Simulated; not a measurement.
# Relaxation around a K interstitial in KTaF₆

A K interstitial in KTaF₆, a crystal with space group P4̄c2: charge state +1, in a supercell of 65 atoms. The atoms were relaxed with PBEsol.

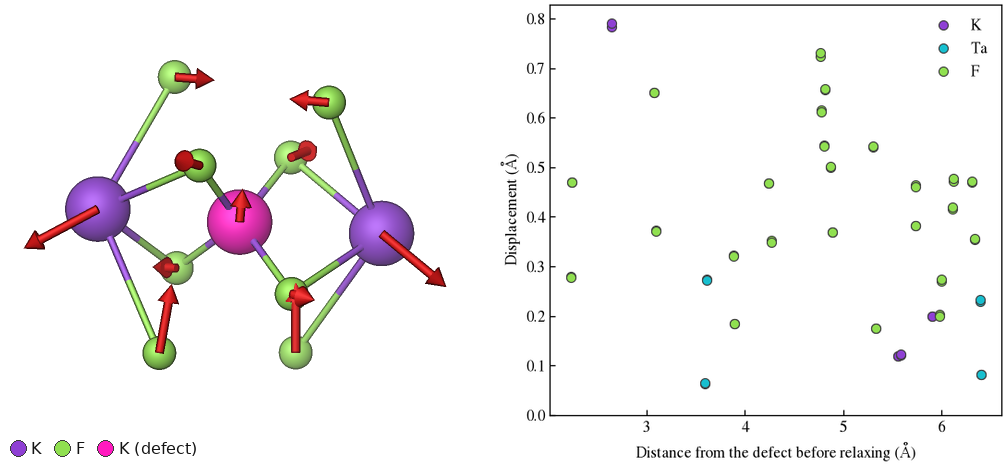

Left: the surroundings of the defect before relaxing, with arrows 2 times as long as the displacements. Right: how far each other atom moves.

The nearest neighbours of the K atom are four F. Their distance from it grows from 2.23 to 2.59 Å on average. They don't all do so alike: afterwards they lie between 2.56 and 2.63 Å away. Two F from farther out come as near as that, 2.69 Å away. K itself leaves the site's centre by 0.31 Å. The largest displacement of another atom is 0.79 Å; beyond 5.3 Å, half the shortest distance between a defect and its periodic image, no atom moves by more than 0.55 Å.

Measured cost: 3.6 min on 4 threads of Arm Neoverse V2, shared host (relaxation of atoms, PBEsol, K9Ta8F48, 65 atoms, charge +1, k-mesh 1×1×1, cutoff 420 eV).
